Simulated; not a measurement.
# Simulated emission lines of BaZrS₃

BaZrS₃ in the orthorhombic space group Pnma, with a = 7.134 Å, b = 10.042 Å and c = 7.064 Å. Calculated with the PBEsol functional (a plane-wave cutoff of 420 eV and 4 × 2 × 4 k-points); the density of states was taken on 6 × 4 × 6 k-points. Each emission line was made from the density of states around the emitting atom, broadened by 0.2 eV (Gaussian, full width), by the core hole's lifetime and by 0.05 eV more for each eV of depth, for the lifetime of the hole that is left in the band, without transition matrix elements; energies count from the valence-band top, not from the core level.

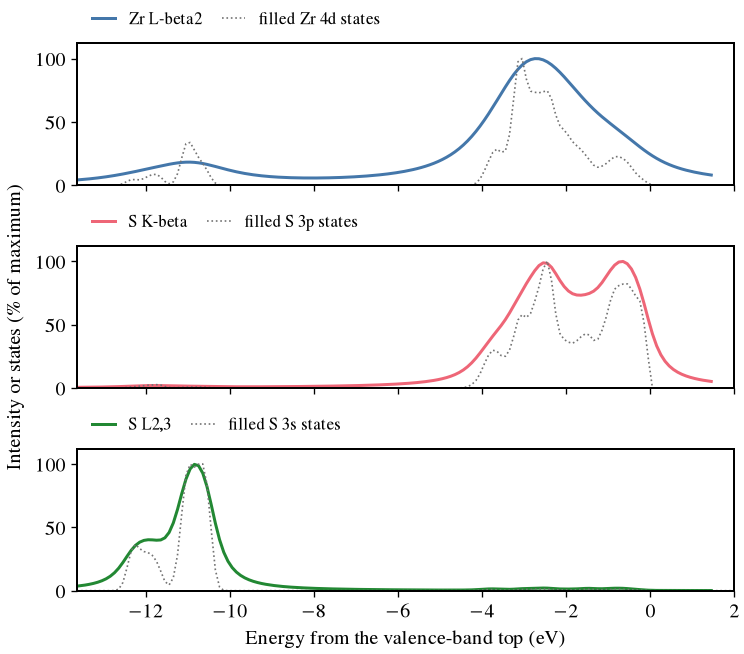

Maxima of at least 15 % of a line's height: Zr L-beta2 at −11.0 eV (18 %) and −2.7 eV (100 %); S K-beta at −2.5 eV (99 %) and −0.7 eV (100 %); S L2,3 at −11.9 eV (40 %) and −10.8 eV (100 %). Each line shows only some of the states around its own atom: Zr L-beta2 the d states of Zr; S K-beta the p states of S; S L2,3 the s and d states of S (this run's projection holds S 3s alone).

Measured cost: 2.4 min on 4 threads of Arm Neoverse V2, shared host (SCF, bands and DOS, PBEsol, BaZrS3, 20 atoms, k-mesh 4×2×4, cutoff 420 eV, dense mesh 6×4×6).
